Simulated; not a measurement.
In doubt: one-shot GW on d or f shells is unsure, so the values of those runs are not to be relied on.

Si3NiP4 (I-42m), computed twice by G0W0.

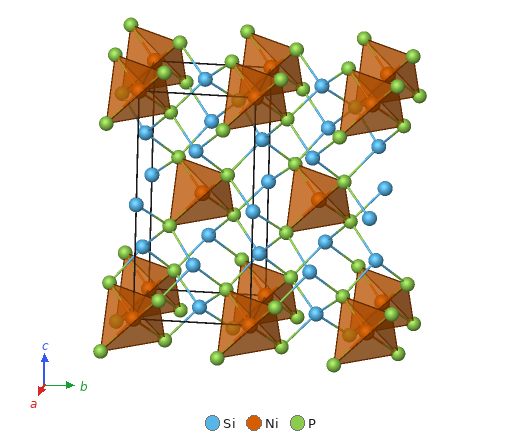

The structure (silicon blue, nickel orange, phosphorus green). 1×2×1 conventional cells are drawn. Some periodic images of atoms are drawn too.

Symmetry: I-42m, No. 121, tetragonal system. The conventional cell has a = 5.160 Å, b = 5.160 Å, c = 10.350 Å, α = 90.00°, β = 90.00°, γ = 90.00°. Nearest to Si lie 4 P at 2.24 Å. Nearest to Si lie 4 P at 2.28 Å. Nearest to Ni lie 4 P at 2.16 Å. Nearest to P lie 1 Ni at 2.16 Å and 3 Si at 2.24 to 2.28 Å. Farther neighbours are not listed.

```
Si Ni P
1.0
    -2.57990    2.57990    5.17500
     2.57990   -2.57990    5.17500
     2.57990    2.57990   -5.17500
Si Ni P
3 1 4
Cartesian
  0.0000 0.0000 5.1750
  2.5799 0.0000 2.5875
  0.0000 2.5799 2.5875
  0.0000 0.0000 0.0000
  -1.3271 1.3271 3.9475
  1.3271 1.3271 6.4025
  1.3271 -1.3271 3.9475
  1.2528 1.2528 1.2275
```

The cell and positions come from the Crystallography Open Database and are kept as given unless a step says otherwise. PAW set soft_2, made with PBE.

The first (start LDA, 4×4×4 mesh, 574 empty bands, screening to 150 eV; 1 × NVIDIA H100 80GB HBM3 (shared by 6 runs) with 3 threads of AMD EPYC 7R13 (Zen 3), shared host) gave, on its mesh: starting gap 0.29 eV, G0W0 gap 0.47 eV, RPA ε∞ (mean) 19.43, 58 s.

Question: The second changes start from LDA to LDA+U(Ni-d,4). What does it give?

It gave: starting gap 0.40 eV, G0W0 gap 0.42 eV, RPA ε∞ (mean) 17.73, 47 s. The G0W0 gap moves by −0.06 eV, +0.10 eV from the start and −0.16 eV from the correction. Σc changes by −0.44 eV at the valence top and −0.14 eV at the conduction bottom, and Σx − Vxc between them by −0.46 eV.

Limits: not at the basis limit; no spin polarisation; d states lean on the start; coarse k mesh.

[Paths, hosts, dates, memory and timing lines, banners, echoed tables and standing remarks are left out of the program output.]

[Logs are printed without paths, hosts, clocks, repeated set-up lines and the standing remarks that a program may print on its own settings, such as how far it seeks lower states.]

[Runs of the session that timed out or met a known fault of the program may be left out.]

[Cells called generated may have been cut or substituted from an entry of the Crystallography Open Database or the Materials Project.]

[Hosts, paths, dates, database ids (printed as entryN), source tags and the programs' standing remarks are cut or masked in the printed files.]
